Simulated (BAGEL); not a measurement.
# B3LYP/def2-SVPD (density fitting with cc-pvqz-jkfit) run of C2H3Cl (SMILES C=CCl)

Aim: the energy change on altering one bond length of C2H3Cl at B3LYP/def2-SVPD (density fitting with cc-pvqz-jkfit), from 2 runs. 

The calculation is run with BAGEL 1.2.2.

2 further runs of the same task are left out: 2 set aside as unsound or not needed.

**Experimental background.**

From NIST CCCBDB, for the gas: dipole moment 1.45 D.

The runs below are set against these values where they give the same quantity.

### 1 Starting point

C2H3Cl: 6 atoms, total charge 0, spin state singlet. SMILES: `C=CCl`. The shape is that of a PBE0-D4/def2-TZVP optimisation.

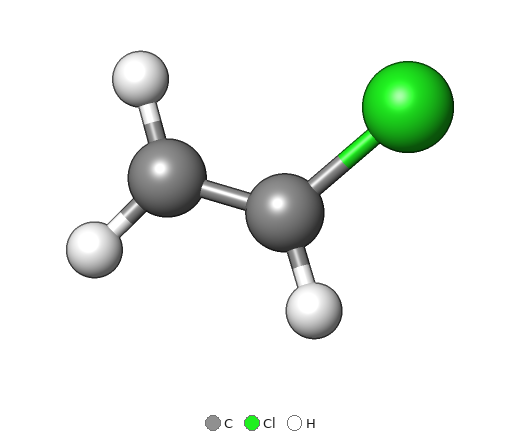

The structure, seen from a chosen angle (carbon grey, chlorine green, hydrogen white).

### 2 A single-point energy at B3LYP/def2-SVPD (density fitting with cc-pvqz-jkfit)

File job.json:

```json
{ "bagel" : [

{
  "title" : "molecule",
  "basis" : "def2-svpd.json",
  "df_basis" : "cc-pvqz-jkfit",
  "angstrom" : true,
  "geometry" : [
    { "atom" : "C", "xyz" : [   -0.461860,    0.202020,   -0.539180 ] },
    { "atom" : "C", "xyz" : [    0.378470,   -0.011560,    0.455830 ] },
    { "atom" : "Cl", "xyz" : [    0.897380,   -1.579540,    0.939640 ] },
    { "atom" : "H", "xyz" : [   -0.883050,   -0.607730,   -1.121290 ] },
    { "atom" : "H", "xyz" : [   -0.744690,    1.217510,   -0.788270 ] },
    { "atom" : "H", "xyz" : [    0.813760,    0.779300,    1.053260 ] }
  ]
},
{
  "title" : "ks",
  "xc_func" : "b3lyp"
},
{
  "title" : "print",
  "file" : "orbitals.molden",
  "orbitals" : true
}

]}
```

The basis set def2-SVPD is read from a file made from the Basis Set Exchange's data (not shown).

The run is started by

```bash
$ BAGEL_NUM_THREADS=1 BAGEL job.json > job.out
```

Output:

```text
* using 1 threads per process

  ===============================================================
  ===============================================================

  *** Geometry ***

  { "atom" : "C", "xyz" : [     -0.872789,      0.381762,     -1.018903 ] },
  { "atom" : "C", "xyz" : [      0.715205,     -0.021845,      0.861394 ] },
  { "atom" : "Cl", "xyz" : [      1.695802,     -2.984898,      1.775662 ] },
  { "atom" : "H", "xyz" : [     -1.668723,     -1.148443,     -2.118931 ] },
  { "atom" : "H", "xyz" : [     -1.407260,      2.300760,     -1.489614 ] },
  { "atom" : "H", "xyz" : [      1.537784,      1.472664,      1.990373 ] },

  Number of auxiliary basis functions:      513

  Since a DF basis is specified, we compute 2- and 3-index integrals:
    o Being stored without compression. Storage requirement is 0.034 GB

  Number of basis functions:       91
  Number of electrons      :       32

    * METHOD: MOLECULE                             0.26

  *** Kohn-Sham DFT ***

    * Removing 9666 points whose weight is below 1.00e-10
    * Grid points: 79770

  === Nuclear Repulsion ===
    89.2688569740

       - DIIS with orbital gradients will be used.

  === KS iteration (b3lyp / def2-svpd.json) ===
      0       -502.55111722          0.10695533           0.29
      1       -501.63424613          0.18508613           0.27
      2       -494.63108262          0.16489107           0.27
      3       -519.98621082          0.13838406           0.28
      4       -535.82851826          0.07474522           0.27
      5       -537.51622114          0.03092719           0.27
      6       -537.72878597          0.02526966           0.27
      7       -537.86010973          0.02005391           0.28
      8       -538.00414052          0.00488619           0.27
      9       -538.01269883          0.00078295           0.27
     10       -538.01308097          0.00018984           0.27
     11       -538.01309605          0.00002854           0.28
     12       -538.01309641          0.00000631           0.28
     13       -538.01309642          0.00000143           0.28
     14       -538.01309642          0.00000047           0.27
     15       -538.01309642          0.00000011           0.26
     16       -538.01309642          0.00000003           0.26
     17       -538.01309642          0.00000001           0.27
    * SCF iteration converged.

    * Permanent dipole moment:
           (    0.191913,    -0.498806,     0.186328) a.u.

    * METHOD: KS                                   5.28

    * METHOD: PRINT                                0.02

  ===============================================================
```

It took 5.7 s on 1 thread of Arm Neoverse V1, shared host; peak memory 0.35 GiB.

### 3 The distorted shape

File dft.json:

```json
{ "bagel" : [

{
  "title" : "molecule",
  "basis" : "def2-svpd.json",
  "df_basis" : "cc-pvqz-jkfit",
  "angstrom" : true,
  "geometry" : [
    { "atom" : "C", "xyz" : [   -0.398662,    0.323520,   -0.451837 ] },
    { "atom" : "C", "xyz" : [    0.441668,    0.109940,    0.543173 ] },
    { "atom" : "Cl", "xyz" : [    0.960578,   -1.458040,    1.026983 ] },
    { "atom" : "H", "xyz" : [   -0.883050,   -0.607730,   -1.121290 ] },
    { "atom" : "H", "xyz" : [   -0.681492,    1.339010,   -0.700927 ] },
    { "atom" : "H", "xyz" : [    0.876958,    0.900800,    1.140603 ] }
  ]
},
{ "title" : "ks", "xc_func" : "b3lyp" },
{ "title" : "print", "file" : "orbitals.molden", "orbitals" : true }

]}
```

The basis set def2-SVPD is read from a file made from the Basis Set Exchange's data (not shown).

The run is started by

```bash
$ BAGEL_NUM_THREADS=1 BAGEL dft.json > dft.out
```

Output:

```text
* using 1 threads per process

  ===============================================================
  ===============================================================

  *** Geometry ***

  { "atom" : "C", "xyz" : [     -0.753362,      0.611364,     -0.853848 ] },
  { "atom" : "C", "xyz" : [      0.834632,      0.207756,      1.026448 ] },
  { "atom" : "Cl", "xyz" : [      1.815229,     -2.755296,      1.940717 ] },
  { "atom" : "H", "xyz" : [     -1.668723,     -1.148443,     -2.118931 ] },
  { "atom" : "H", "xyz" : [     -1.287833,      2.530362,     -1.324560 ] },
  { "atom" : "H", "xyz" : [      1.657210,      1.702265,      2.155427 ] },

  Number of auxiliary basis functions:      513

  Since a DF basis is specified, we compute 2- and 3-index integrals:
    o Being stored without compression. Storage requirement is 0.034 GB

  Number of basis functions:       91
  Number of electrons      :       32

    * METHOD: MOLECULE                             0.26

  *** Kohn-Sham DFT ***

    * Removing 9486 points whose weight is below 1.00e-10
    * Grid points: 79950

  === Nuclear Repulsion ===
    88.6969945380

       - DIIS with orbital gradients will be used.

  === KS iteration (b3lyp / def2-svpd.json) ===
      0       -502.73697171          0.10597632           0.28
      1       -502.26493489          0.18143037           0.26
      2       -494.97504092          0.16447840           0.26
      3       -519.90466525          0.14119484           0.26
      4       -536.29982885          0.06773083           0.26
      5       -537.50075900          0.03055982           0.26
      6       -537.73735428          0.02433812           0.25
      7       -537.83339924          0.02031136           0.25
      8       -537.99288301          0.00475837           0.26
      9       -538.00095323          0.00083101           0.26
     10       -538.00144873          0.00018218           0.26
     11       -538.00146021          0.00005676           0.26
     12       -538.00146131          0.00001239           0.27
     13       -538.00146137          0.00000213           0.27
     14       -538.00146137          0.00000100           0.27
     15       -538.00146137          0.00000017           0.27
     16       -538.00146137          0.00000006           0.27
     17       -538.00146137          0.00000002           0.27
     18       -538.00146137          0.00000001           0.27
    * SCF iteration converged.

    * Permanent dipole moment:
           (    0.186001,    -0.503609,     0.178709) a.u.

    * METHOD: KS                                   5.39

    * METHOD: PRINT                                0.02

  ===============================================================
```

Wall time 6 s (1 thread of Arm Neoverse V1, shared host); peak memory 0.35 GiB.

### 4 Outcome

At B3LYP/def2-SVPD (density fitting with cc-pvqz-jkfit):

| quantity | value |
| --- | --- |
| first shape: total energy | -538.01310 Eh |
| first shape: dipole moment | 1.44 D |
| first shape: HOMO energy | -7.41 eV |
| first shape: LUMO energy | -0.57 eV |
| first shape: HOMO–LUMO gap | 6.85 eV |
| distorted shape: total energy | -538.00146 Eh |
| distorted shape: dipole moment | 1.44 D |
| distorted shape: HOMO energy | -7.42 eV |
| distorted shape: LUMO energy | -0.56 eV |
| distorted shape: HOMO–LUMO gap | 6.86 eV |
| energy change with the C1–H4 bond stretched from 1.083 to 1.245 Å | 0.317 eV |

In words: With the C1–H4 bond stretched from 1.083 to 1.245 Å the energy rises by 0.32 eV (7.3 kcal/mol). The first shape isn't relaxed at this level, so the change isn't measured from a minimum. The measured dipole moment is 1.45 D (NIST CCCBDB); the computed value is 0.01 D (0.8 %) too low.
